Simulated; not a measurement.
# Single-point calculation of Ga4CuAs4 (part 1 of 2)

- system: Ga4CuAs4 (slab, 9 atoms in the cell)
- method: DFT PBE+D3(BJ), scalar-relativistic, plane waves, PAW, PAW set soft_1, spin-polarised

The structure derives from a Materials Project entry. Figures and captions count atoms from 1; the log counts them from 0 in places.

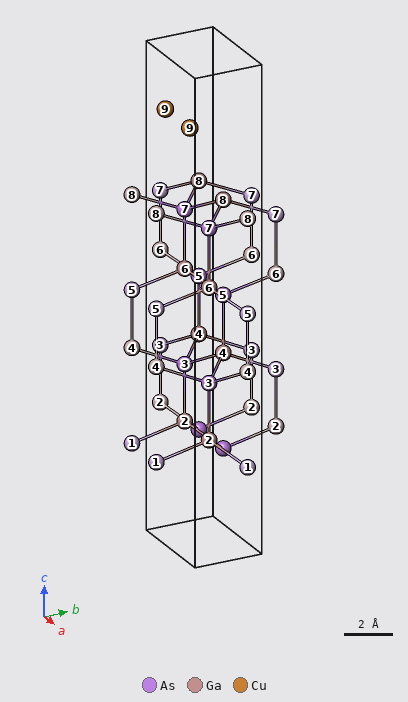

**Figure 1.** The structure (ball-and-stick view of the 2 × 1 repeat of the cell, with the vacuum cut short, seen slightly off an axis; neighbours outside the cell are drawn fainter; atoms are numbered from 1 in the order of the input). An atom can appear more than once, as a periodic image.

**Key numbers**

| quantity | value |
| --- | --- |
| outcome | converged |
| electrons treated | 131 |
| free energy | −41182.4663 eV |
| work function, top face | 4.53 eV |
| work function, bottom face | 5.72 eV |
| Fermi energy | 1.663 eV |
| gap on the k-point mesh | none (metallic) |
| net moment of the cell | 0.37 μB |
| integrated absolute moment | 0.40 μB |
| work function (upper face) | 4.53 eV |
| largest force (length of the vector) | 0.600 eV/Å |
| hardware | 4 threads of Arm Neoverse V1, 24 GiB of memory available, shared host |
| wall time | 2.1 min (CPU time 8.3 min) |
| peak memory | 1.6 GiB |

Warnings of the run: the exchange-correlation potential is rough where the density is thin.

**Input**
```yaml
crystal:
  lattice:
    - [3.9999822066, 0.0, 0.0]
    - [-1.9999911033, 3.4640862056, 0.0]
    - [0.0, 0.0, 28.1580515867]
  atoms:
    - { symbol: As, position: [0.3333333333, 0.6666666667, 0.1420552835] }
    - { symbol: Ga, position: [0.6666666667, 0.3333333333, 0.171635251] }
    - { symbol: As, position: [0.6666666667, 0.3333333333, 0.2592233464] }
    - { symbol: Ga, position: [0.3333333333, 0.6666666667, 0.2888033139] }
    - { symbol: As, position: [0.3333333333, 0.6666666667, 0.3778379586] }
    - { symbol: Ga, position: [0.6666666667, 0.3333333333, 0.4059998582] }
    - { symbol: As, position: [0.6666666667, 0.3333333333, 0.4969956223] }
    - { symbol: Ga, position: [0.3333333333, 0.6666666667, 0.5241148004] }
    - { symbol: Cu, position: [0.3333333333, 1.1666666667, 0.6448617913], spin: 1.0 }
basis:
  ecutwfc: 420
kpoints:
  mp_grid: { grid: [9, 9, 1] }
hamiltonian:
  xc: pbe
  pseudopotentials: { kind: paw, paw: { folder: soft_1 } }
  dispersion: d3bj
scf:
  occupations: { method: gaussian, width: 0.05 }
output:
  forces: true
  eigenvalues: true
  populations: true
  write_density: true
  write_potential: true
  elf: true
  volumetric_format: npy
magnetization:
  spin_polarized: true
efield:
  axis: 3
  dipole_correction: true
  ramp_width: 0.04
```

Launched with:
```bash
dft run input.yaml --threads 4 --pin off --max-ram 12288MiB --backend cpu --events-out ev --progress --plain --runs-dir out
```

**Log**
```
Engine: dft, aarch64-unknown-linux-gnu
Pseudopotentials: kind: paw
Pseudopotential: As, paw, valence charge 15, recommended cutoff 420 eV (normal), [file]
Pseudopotential: Ga, paw, valence charge 13, recommended cutoff 420 eV (normal), [file]
Pseudopotential: Cu, paw, valence charge 19, recommended cutoff 420 eV (normal), [file]
Functional definition: PBE
  parameter kappa = 0.804
  parameter beta = 0.06672455060314922
  exchange = pbe_x(kappa = kappa, mu = beta*pi^2/3)
  correlation = pbe_c(beta = beta)
Crystal: 9 atoms, lattice volume = 390.166 Å³
Basis set: ecut = 420 eV, 7655 PW (Γ), exchange–correlation on 54×54×384 points (8 copies of the dense FFT grid, shifted against one another)
Bands: 80, of which v1, the nominal top of the filled ones, is band 66 counted from 1 (65 counted from 0)
Symmetry: 2 space group operations
k-points: 25 of 81 (time reversal used)
Non-local potential: As, projectors of the file, l = 0: 2, l = 1: 2, l = 2: 3, l = 3: 1
Non-local potential: Ga, projectors of the file, l = 0: 2, l = 1: 2, l = 2: 3, l = 3: 1
Non-local potential: Cu, projectors of the file, l = 0: 3, l = 1: 2, l = 2: 3, l = 3: 1
PAW form: soft (Blöchl's): semilocal exchange-correlation on the pseudo side does not see the compensation charge
PAW one-centre angular grid: As, 590 points (default); XC on 64 Gauss nodes
PAW one-centre angular grid: Ga, 590 points (default); XC on 64 Gauss nodes
PAW one-centre angular grid: Cu, 590 points (default); XC on 64 Gauss nodes
Starting moments: Σ|m| = 1 μB on 1 of 9 sites
Initial wavefunctions: pseudopotential atomic-orbital guess
Functional: x = pbe(κ = 0.804, μ = 0.2195149727645171), c = pbe(β = 0.06672455060314922)
SCF iter   1: F=—  HF=-41184.421550 eV  |F-HF|=—  |Δ(HF+E_count)|=         —  Δρ=5.89e-2 (↑3.11e-2 ↓5.89e-2)  dr2=7.89e1  dr2_m=7.69e-1  M=1.561 μB ∫|m|=1.604 μB  β_m=1.00  ethr=3.10e-3  p=0.000 e·Å  D=6.51e-7 V/Å  ΔV_dip=-0.00 eV  dr2_dipole=4.90e1  V_vac-E_F(+/−)=4.59/4.59 eV  ⟨swp⟩=6.4  Hψ=14520  notcnv=0  defer=42
efield: sawtooth ramp at fractional position 0.8735 (placed from the atoms, in the widest stretch of the axis that holds none; the zero of the levels goes with the place), width 0.0400; the density the first Hamiltonian is built on has a dipole p = 0.000 e·Å; the dipole correction subtracts the counter field D = 6.51e-7 V/Å, which shifts the + side's vacuum level by -0.00 eV against the − side's; the planar-averaged density in the ramp window peaks in size at 4.8e-6 e/Å³
preconditioner: auto → LDOS  [metal: Δε(μ)=0.005 eV  Ē_g=12.689 eV  σ=0.050 eV  W_gap=0.05  n_scr=98 (ndim 8)  ℏωp=17.1 eV  f_vac=0.416  D(μ)=20.41/eV (n_scr^D=164)]
spin=Collinear: LDOS preconditioning applied to the charge; magnetization (m = ρ↑ − ρ↓) channel mixes plain (no charge-response kernel on spin).
SCF iter   2: F=—  HF=-41182.853865 eV  |F-HF|=—  |Δ(HF+E_count)|=    1.57e0  Δρ=4.16e-2 (↑4.16e-2 ↓3.36e-2)  dr2=5.50e1  dr2_m=1.94e-1  M=1.322 μB ∫|m|=1.435 μB  β_m=0.30  ethr=3.10e-3  p=0.101 e·Å  D=4.67e-2 V/Å  ΔV_dip=-1.32 eV  dr2_dipole=3.04e1  V_vac-E_F(+/−)=4.41/5.73 eV  ⟨swp⟩=2.3  Hψ=5056  notcnv=0  defer=358  κ⁻¹=1.0e0(r=1)
SCF iter   3: F=—  HF=-41184.342289 eV  |F-HF|=—  |Δ(HF+E_count)|=    1.49e0  Δρ=4.26e-2 (↑3.70e-2 ↓4.26e-2)  dr2=1.70e2  dr2_m=4.58e0  M=0.119 μB ∫|m|=0.203 μB  β_m=0.30  ethr=3.10e-3  p=0.247 e·Å  D=1.15e-1 V/Å  ΔV_dip=-3.23 eV  dr2_dipole=1.63e2  V_vac-E_F(+/−)=3.09/6.33 eV  ⟨swp⟩=3.2  Hψ=6505  notcnv=0  defer=340  κ⁻¹=2.0e-3(r=2)
SCF iter   4: F=—  HF=-41183.869084 eV  |F-HF|=—  |Δ(HF+E_count)|=   4.73e-1  Δρ=4.67e-2 (↑1.50e-2 ↓4.67e-2)  dr2=8.74e1  dr2_m=2.57e0  M=0.128 μB ∫|m|=0.150 μB  β_m=0.30  ethr=3.10e-3  p=0.232 e·Å  D=1.08e-1 V/Å  ΔV_dip=-3.03 eV  dr2_dipole=9.12e1  V_vac-E_F(+/−)=3.51/6.54 eV  ⟨swp⟩=2.5  Hψ=8269  notcnv=0  defer=457  κ⁻¹=1.3e-3(r=3)
SCF iter   5: F=—  HF=-41183.174076 eV  |F-HF|=—  |Δ(HF+E_count)|=   6.95e-1  Δρ=3.23e-2 (↑9.99e-3 ↓3.23e-2)  dr2=9.16e0  dr2_m=1.25e0  M=0.139 μB ∫|m|=0.141 μB  β_m=0.30  ethr=3.10e-3  p=0.105 e·Å  D=4.86e-2 V/Å  ΔV_dip=-1.37 eV  dr2_dipole=3.25e0  V_vac-E_F(+/−)=5.15/6.52 eV  ⟨swp⟩=3.0  Hψ=5289  notcnv=0  defer=408  κ⁻¹=9.4e-4(r=4)
SCF iter   6: F=—  HF=-41182.573160 eV  |F-HF|=—  |Δ(HF+E_count)|=   6.01e-1  Δρ=1.35e-2 (↑1.33e-2 ↓1.35e-2)  dr2=8.85e0  dr2_m=5.39e-1  M=0.134 μB ∫|m|=0.136 μB  β_m=0.30  ethr=3.10e-3  p=0.057 e·Å  D=2.66e-2 V/Å  ΔV_dip=-0.75 eV  dr2_dipole=7.94e0  V_vac-E_F(+/−)=5.04/5.79 eV  ⟨swp⟩=2.8  Hψ=5323  notcnv=0  defer=420  κ⁻¹=6.1e-4(r=5)
SCF iter   7: F=—  HF=-41182.374132 eV  |F-HF|=—  |Δ(HF+E_count)|=   1.99e-1  Δρ=1.17e-2 (↑8.34e-3 ↓1.17e-2)  dr2=9.36e-1  dr2_m=3.36e-1  M=0.075 μB ∫|m|=0.079 μB  β_m=0.30  ethr=3.10e-3  p=0.080 e·Å  D=3.70e-2 V/Å  ΔV_dip=-1.04 eV  dr2_dipole=4.54e-1  V_vac-E_F(+/−)=4.73/5.78 eV  ⟨swp⟩=1.3  Hψ=4628  notcnv=0  defer=421  κ⁻¹=3.5e-5(r=6)
SCF iter   8: F=—  HF=-41182.398734 eV  |F-HF|=—  |Δ(HF+E_count)|=   2.46e-2  Δρ=1.03e-2 (↑4.71e-3 ↓1.03e-2)  dr2=3.27e-1  dr2_m=1.86e-1  M=0.060 μB ∫|m|=0.065 μB  β_m=0.30  ethr=7.15e-4  p=0.089 e·Å  D=4.15e-2 V/Å  ΔV_dip=-1.17 eV  dr2_dipole=5.81e-2  V_vac-E_F(+/−)=4.69/5.85 eV  ⟨swp⟩=1.9  Hψ=3657  notcnv=0  defer=440  κ⁻¹=1.6e-5(r=7)
SCF iter   9: F=—  HF=-41182.419372 eV  |F-HF|=—  |Δ(HF+E_count)|=   2.06e-2  Δρ=6.87e-3 (↑3.87e-3 ↓6.87e-3)  dr2=5.39e-2  dr2_m=9.84e-2  M=0.053 μB ∫|m|=0.066 μB  β_m=0.38  ethr=2.50e-4  p=0.092 e·Å  D=4.25e-2 V/Å  ΔV_dip=-1.20 eV  dr2_dipole=2.50e-3  V_vac-E_F(+/−)=4.62/5.82 eV  ⟨swp⟩=2.0  Hψ=4118  notcnv=0  defer=442
Mixer restart at iter 9: flushing history
spin-set hold released at iteration 9 (site moments contracting): the magnetisation degrees of freedom join the quasi-Newton model from the next iteration; the mixer history was flushed
SCF iter  10: F=—  HF=-41182.434984 eV  |F-HF|=—  |Δ(HF+E_count)|=   1.56e-2  Δρ=3.76e-3 (↑3.76e-3 ↓3.17e-3)  dr2=1.84e-2  dr2_m=4.08e-2  M=0.067 μB ∫|m|=0.079 μB  β_m=0.50  ethr=4.12e-5  p=0.094 e·Å  D=4.34e-2 V/Å  ΔV_dip=-1.22 eV  dr2_dipole=3.47e-3  V_vac-E_F(+/−)=4.60/5.82 eV  ⟨swp⟩=2.0  Hψ=7186  notcnv=0  defer=446
density mixer auto → msr1: a metal under ldos (density of states about μ 0.80 of a free-electron gas's, 98 screened modes)
SCF iter  11: F=—  HF=-41182.457488 eV  |F-HF|=—  |Δ(HF+E_count)|=   2.25e-2  Δρ=3.08e-3 (↑9.72e-4 ↓3.08e-3)  dr2=3.53e-2  dr2_m=4.90e-3  M=0.122 μB ∫|m|=0.125 μB  β_m=0.43  ethr=1.41e-5  p=0.092 e·Å  D=4.27e-2 V/Å  ΔV_dip=-1.20 eV  dr2_dipole=4.86e-4  V_vac-E_F(+/−)=4.62/5.82 eV  ⟨swp⟩=2.0  Hψ=7078  notcnv=0  defer=446
SCF iter  12: F=—  HF=-41182.455017 eV  |F-HF|=—  |Δ(HF+E_count)|=   2.47e-3  Δρ=5.96e-4 (↑4.94e-4 ↓5.96e-4)  dr2=1.50e-3  dr2_m=8.93e-4  M=0.191 μB ∫|m|=0.193 μB  β_m=0.72  ethr=1.41e-5  p=0.096 e·Å  D=4.43e-2 V/Å  ΔV_dip=-1.25 eV  dr2_dipole=3.89e-4  V_vac-E_F(+/−)=4.57/5.82 eV  ⟨swp⟩=2.0  Hψ=7537  notcnv=0  defer=448
SCF iter  13: F=—  HF=-41182.462121 eV  |F-HF|=—  |Δ(HF+E_count)|=   7.10e-3  Δρ=8.75e-4 (↑5.84e-4 ↓8.75e-4)  dr2=1.48e-2  dr2_m=1.85e-3  M=0.371 μB ∫|m|=0.378 μB  β_m=0.72  ethr=1.15e-6  p=0.097 e·Å  D=4.49e-2 V/Å  ΔV_dip=-1.26 eV  dr2_dipole=1.19e-2  V_vac-E_F(+/−)=4.53/5.79 eV  ⟨swp⟩=2.5  Hψ=6421  notcnv=0  defer=453
SCF iter  14: F=-41181.574653 eV  HF=-41182.473803 eV  |F-HF|=8.99e-1  |Δ(HF+E_count)|=   1.17e-2  Δρ=2.33e-3 (↑2.33e-3 ↓1.50e-3)  dr2=4.83e-1  dr2_m=1.42e-3  M=0.489 μB ∫|m|=0.527 μB  β_m=0.70  ethr=1.15e-6  p=0.096 e·Å  D=4.43e-2 V/Å  ΔV_dip=-1.25 eV  dr2_dipole=4.21e-1  V_vac-E_F(+/−)=4.48/5.72 eV  ⟨swp⟩=3.0  Hψ=7897  notcnv=0  defer=453  recentre
SCF iter  15: F=-41181.808378 eV  HF=-41182.470650 eV  |F-HF|=6.62e-1  |Δ(HF+E_count)|=   3.15e-3  Δρ=1.27e-3 (↑5.48e-4 ↓1.27e-3)  dr2=3.50e-1  dr2_m=9.67e-4  M=0.474 μB ∫|m|=0.491 μB  β_m=0.85  ethr=1.15e-6  p=0.099 e·Å  D=4.58e-2 V/Å  ΔV_dip=-1.29 eV  dr2_dipole=3.20e-1  V_vac-E_F(+/−)=4.47/5.76 eV  ⟨swp⟩=2.6  Hψ=7128  notcnv=0  defer=453
SCF iter  16: F=-41182.454467 eV  HF=-41182.465210 eV  |F-HF|=1.07e-2  |Δ(HF+E_count)|=   5.44e-3  Δρ=5.61e-4 (↑5.61e-4 ↓5.00e-4)  dr2=5.72e-3  dr2_m=6.07e-4  M=0.380 μB ∫|m|=0.437 μB  β_m=0.67  ethr=1.15e-6  p=0.090 e·Å  D=4.17e-2 V/Å  ΔV_dip=-1.17 eV  dr2_dipole=5.23e-3  V_vac-E_F(+/−)=4.52/5.69 eV  ⟨swp⟩=2.7  Hψ=6272  notcnv=0  defer=452
SCF iter  17: F=-41182.450165 eV  HF=-41182.466120 eV  |F-HF|=1.60e-2  |Δ(HF+E_count)|=   9.10e-4  Δρ=2.61e-4 (↑2.61e-4 ↓1.58e-4)  dr2=8.34e-3  dr2_m=5.83e-5  M=0.383 μB ∫|m|=0.428 μB  β_m=0.67  ethr=1.15e-6  p=0.092 e·Å  D=4.25e-2 V/Å  ΔV_dip=-1.20 eV  dr2_dipole=7.85e-3  V_vac-E_F(+/−)=4.52/5.72 eV  ⟨swp⟩=2.0  Hψ=6153  notcnv=0  defer=449  recentre
SCF iter  18: F=-41182.465201 eV  HF=-41182.466297 eV  |F-HF|=1.10e-3  |Δ(HF+E_count)|=   1.77e-4  Δρ=9.68e-5 (↑7.79e-5 ↓9.68e-5)  dr2=6.64e-4  dr2_m=7.05e-6  M=0.372 μB ∫|m|=0.407 μB  β_m=0.63  ethr=1.15e-6  p=0.092 e·Å  D=4.27e-2 V/Å  ΔV_dip=-1.20 eV  dr2_dipole=4.74e-4  V_vac-E_F(+/−)=4.53/5.73 eV  ⟨swp⟩=2.0  Hψ=5624  notcnv=0  defer=449
SCF iter  19: F=-41182.465835 eV  HF=-41182.466307 eV  |F-HF|=4.72e-4  |Δ(HF+E_count)|=   9.64e-6  Δρ=1.12e-4 (↑1.08e-4 ↓1.12e-4)  dr2=3.43e-4  dr2_m=7.55e-7  M=0.372 μB ∫|m|=0.408 μB  β_m=0.48  ethr=5.07e-7  p=0.092 e·Å  D=4.25e-2 V/Å  ΔV_dip=-1.20 eV  dr2_dipole=1.25e-4  V_vac-E_F(+/−)=4.53/5.73 eV  ⟨swp⟩=2.0  Hψ=3888  notcnv=0  defer=449
SCF iter  20: F=-41182.466189 eV  HF=-41182.466276 eV  |F-HF|=8.70e-5  |Δ(HF+E_count)|=   3.10e-5  Δρ=4.36e-5 (↑4.36e-5 ↓3.22e-5)  dr2=8.35e-5  dr2_m=2.30e-6  M=0.371 μB ∫|m|=0.407 μB  β_m=0.58  ethr=2.62e-7  p=0.091 e·Å  D=4.24e-2 V/Å  ΔV_dip=-1.19 eV  dr2_dipole=1.33e-5  V_vac-E_F(+/−)=4.53/5.73 eV  ⟨swp⟩=2.0  Hψ=3913  notcnv=0  defer=449
SCF iter  21: F=-41182.466252 eV  HF=-41182.466275 eV  |F-HF|=2.29e-5  |Δ(HF+E_count)|=   6.28e-7  Δρ=1.59e-5 (↑1.47e-5 ↓1.59e-5)  dr2=2.07e-5  dr2_m=4.59e-7  M=0.371 μB ∫|m|=0.405 μB  β_m=0.66  ethr=6.37e-8  p=0.092 e·Å  D=4.25e-2 V/Å  ΔV_dip=-1.20 eV  dr2_dipole=5.20e-6  V_vac-E_F(+/−)=4.53/5.73 eV  ⟨swp⟩=2.0  Hψ=4586  notcnv=0  defer=449
SCF iter  22: F=-41182.466275 eV  HF=-41182.466276 eV  |F-HF|=6.73e-7  |Δ(HF+E_count)|=   9.87e-7  Δρ=4.99e-6 (↑4.96e-6 ↓4.99e-6)  dr2=1.16e-6  dr2_m=4.04e-8  M=0.372 μB ∫|m|=0.405 μB  β_m=0.74  ethr=1.58e-8  p=0.091 e·Å  D=4.24e-2 V/Å  ΔV_dip=-1.19 eV  dr2_dipole=1.75e-8  V_vac-E_F(+/−)=4.53/5.73 eV  ⟨swp⟩=2.0  Hψ=4468  notcnv=0  defer=449
SCF iter  23: F=-41182.466275 eV  HF=-41182.466276 eV  |F-HF|=1.28e-6  |Δ(HF+E_count)|=   2.71e-7  Δρ=3.21e-6 (↑3.04e-6 ↓3.21e-6)  dr2=6.80e-7  dr2_m=1.25e-8  M=0.372 μB ∫|m|=0.405 μB  β_m=0.74  ethr=8.89e-10  p=0.091 e·Å  D=4.24e-2 V/Å  ΔV_dip=-1.19 eV  dr2_dipole=6.45e-7  V_vac-E_F(+/−)=4.53/5.72 eV  ⟨swp⟩=2.0  Hψ=5795  notcnv=0  defer=449
SCF iter  24: F=-41182.466276 eV  HF=-41182.466276 eV  |F-HF|=2.72e-7  |Δ(HF+E_count)|=   4.83e-8  Δρ=1.43e-6 (↑1.29e-6 ↓1.43e-6)  dr2=1.63e-7  dr2_m=2.44e-9  M=0.372 μB ∫|m|=0.405 μB  β_m=0.69  ethr=5.19e-10  p=0.091 e·Å  D=4.24e-2 V/Å  ΔV_dip=-1.19 eV  dr2_dipole=1.45e-7  V_vac-E_F(+/−)=4.53/5.72 eV  ⟨swp⟩=2.0  Hψ=5372  notcnv=0  defer=449
SCF iter  25: F=-41182.466276 eV  HF=-41182.466276 eV  |F-HF|=7.63e-9  |Δ(HF+E_count)|=   2.76e-8  Δρ=5.49e-7 (↑4.59e-7 ↓5.49e-7)  dr2=7.43e-9  dr2_m=1.92e-10  M=0.372 μB ∫|m|=0.405 μB  β_m=0.62  ethr=7.63e-11  p=0.091 e·Å  D=4.24e-2 V/Å  ΔV_dip=-1.19 eV  dr2_dipole=2.52e-9  V_vac-E_F(+/−)=4.53/5.72 eV  ⟨swp⟩=17.2  Hψ=28357  notcnv=0
SCF iter  26: F=-41182.466276 eV  HF=-41182.466276 eV  |F-HF|=1.16e-10  |Δ(HF+E_count)|=  9.02e-10  Δρ=2.15e-7 (↑1.97e-7 ↓2.15e-7)  dr2=1.24e-9  dr2_m=4.30e-11  M=0.372 μB ∫|m|=0.405 μB  ethr=5.67e-12  p=0.091 e·Å  D=4.24e-2 V/Å  ΔV_dip=-1.19 eV  dr2_dipole=3.72e-11  V_vac-E_F(+/−)=4.53/5.72 eV  ⟨swp⟩=7.6  Hψ=21639  notcnv=0
SCF 1 converged in 26 iterations: F = -41182.466276 eV  dr2 = 1.24e-9
  greatest PAW one-centre occupation: 1.000 electrons in one spin orbital (limit 2), on the Cu atom at site 8 (counted from 0), in its partial waves of l = 0
```

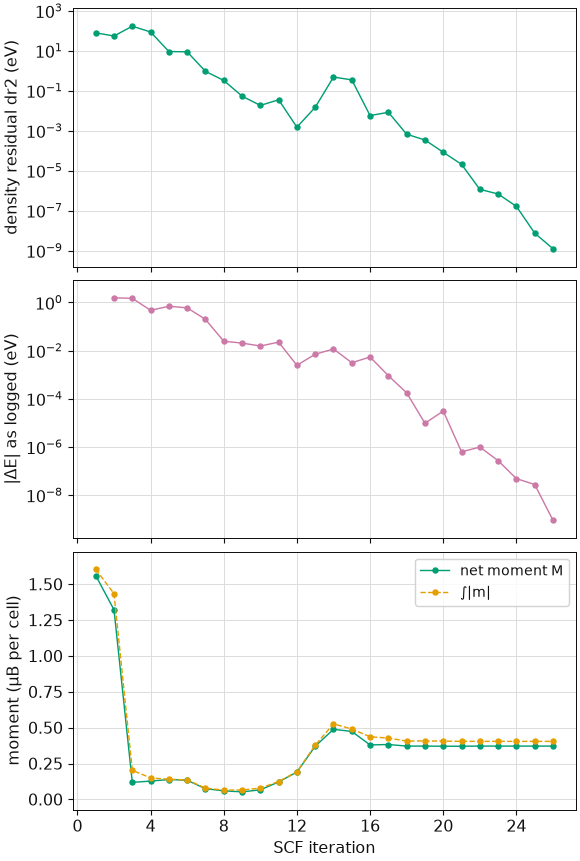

**Figure 2.** Convergence of the self-consistent field: density residual dr2, size of the energy change and magnetic moment against the SCF iteration. The residual falls unevenly and jumps up by a factor of two or more 3 times on the way down. The net moment goes from 1.6 to 0.4 μB per cell.
